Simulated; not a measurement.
# TiZn2Ag: the cost of one run

Computed with an electronic-structure code (DFT PBEsol, scalar-relativistic, plane waves, PAW, unless a step's input says otherwise).

1 further run of the same task is left out (set aside as unsound or not needed).

## Step 1: The starting structure

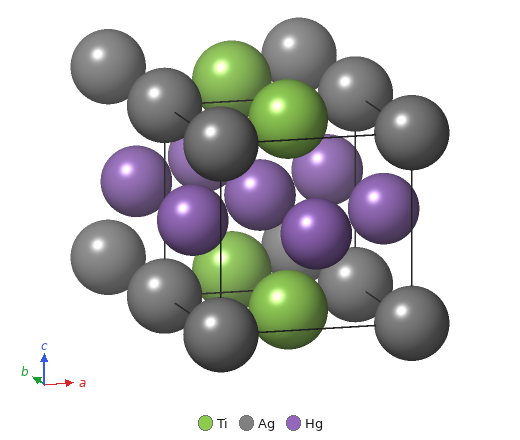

The starting structure, seen slightly off an axis (titanium green, silver grey, mercury purple). 1×2×1 cells are drawn. Atoms on the faces are drawn again on the opposite ones.

Structure file:

```cif
data_structure
_symmetry_space_group_name_H-M 'P 1'
_symmetry_Int_Tables_number 1
_cell_length_a 4.1500
_cell_length_b 4.1500
_cell_length_c 4.0600
_cell_angle_alpha 90.000
_cell_angle_beta 90.000
_cell_angle_gamma 90.000
_cell_volume 69.92
loop_
_atom_site_label
_atom_site_type_symbol
_atom_site_fract_x
_atom_site_fract_y
_atom_site_fract_z
_atom_site_occupancy
Ti1 Ti 0.50000 0.50000 0.00000 1
Ag1 Ag 0.00000 0.00000 0.00000 1
Hg1 Hg 0.00000 0.50000 0.50000 1
Hg2 Hg 0.50000 0.00000 0.50000 1
```

The structure comes from the Crystallography Open Database.

## Step 2: Substitution of an element, cell strained: Hg → Zn, first probe

What differs from the listed cell: Zn takes all sites of Hg, and lengths are scaled by 0.979 as a first guess of the size; strain xx, yy, zz, yz, xz, xy = -2.8, -2.8, -5.8, +0.0, +0.0, +0.0 %.

Input file input.yaml:

```yaml
crystal:
  lattice:
    - [3.9503942627, 0.0, 0.0]
    - [0.0, 3.9503942627, 0.0]
    - [0.0, 0.0, 3.7454917789]
  atoms:
    - { symbol: Ti, position: [0.5, 0.5, 0.0] }
    - { symbol: Ag, position: [0.0, 0.0, 0.0] }
    - { symbol: Zn, position: [0.0, 0.5, 0.5] }
    - { symbol: Zn, position: [0.5, 0.0, 0.5] }
basis:
  ecutwfc: 420
kpoints:
  mp_grid: { grid: [4, 4, 6] }
hamiltonian:
  xc: pbesol
scf:
  occupations: { method: gaussian, width: 0.1 }
output:
  forces: true
  stress: true
  eigenvalues: true
```

Run with:

```bash
dft run input.yaml --threads 1 --pin off --max-ram 1331MiB --backend cpu --events-out ev --progress --plain --runs-dir out
```

Q: Estimate wall time and peak memory on 1 thread of an Arm CPU, shared host.

About 3.9 s, with a peak of 0.36 GiB.
